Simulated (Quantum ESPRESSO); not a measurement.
# Band structure of MgTe

MgTe, hexagonal, space group P6₃/mmc (No. 194), a = 4.203 Å and c = 6.779 Å. These bands were calculated in Quantum ESPRESSO with the PBEsol functional (a plane-wave cutoff of 612 eV and 6 × 6 × 4 k-points). Dots are the computed points. Zero is the top of the valence band.

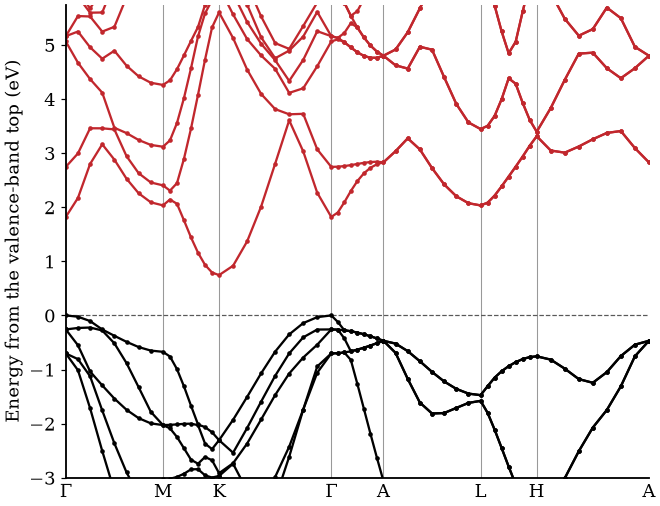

## Read from the plot

1. Where on the path does the valence band peak?
2. Where does the lowest empty state lie?
3. Is the gap on this path direct, and how large is it?

## Answers

1. At Γ.
2. At K.
3. Indirect, 0.74 eV; the smallest vertical gap is 1.82 eV.

Spin–orbit coupling is left out; with Te in the crystal it would split and shift some of these bands, gaps included. This is not the usual form of MgTe, which has the space group P6₃mc.

Wall times in the study that this comes from, which may hold more runs than are used here (Quantum ESPRESSO's pw.x, PBEsol, MgTe, 4 atoms, cutoff 45 Ry), all on 8 MPI ranks of Arm Neoverse V1, shared host:

| run | k-mesh | wall time |
| --- | --- | --- |
| SCF | 6×6×4 | 7 s |
| bands at fixed density | – | 13 s |

Each time is that of one step. Some steps read the files of earlier runs, which need not all be listed here.

[This study's Quantum ESPRESSO runs used version 7.5.]
